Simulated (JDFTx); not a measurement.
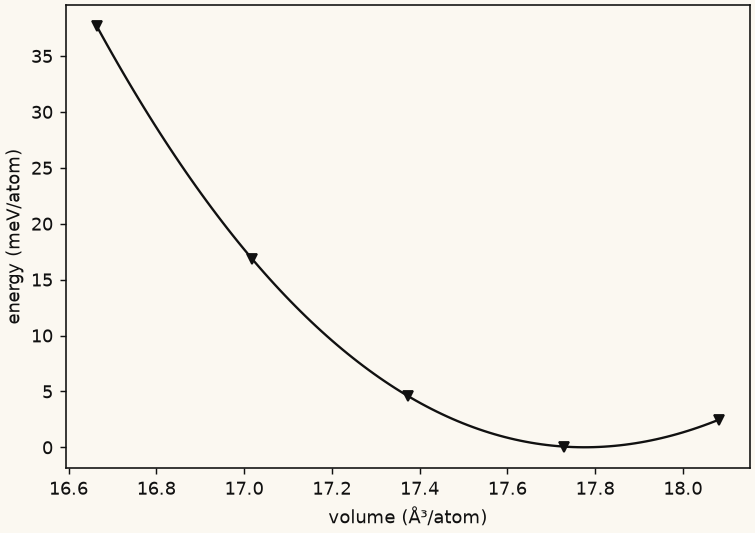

The picture above shows the energy against volume.

Computed with JDFTx 1.7.0 (patched build): plane-wave DFT, no spin polarisation; energies at scaled volumes of the given cell, shape and fractions fixed, counted from the fit's minimum, third-order Birch-Murnaghan fit. Level: PBEsol.

Question: For which of these solids was it computed?
A. MoS₂, R3m (No. 160)
B. NaCl, Pm-3m (No. 221)
C. CaC₂, I4/mmm (No. 139)

Answer: A, MoS₂: energy from 0.06 meV/atom to 37.68 meV/atom, V0 17.78 Å³/atom, B0 155 GPa. The others give: CaC₂, energy from 0.31 meV/atom to 22.66 meV/atom, V0 15.78 Å³/atom, B0 96.9 GPa; NaCl, energy from 0.08 meV/atom to 18.62 meV/atom, V0 20.48 Å³/atom, B0 28.8 GPa.

For CaC₂, limits of the calculation: shape and atomic fractions are frozen while scaling, which makes layered, chain and framework solids too stiff.

For MoS₂, limits of the calculation: shape and atomic fractions are frozen while scaling, which makes layered, chain and framework solids too stiff.
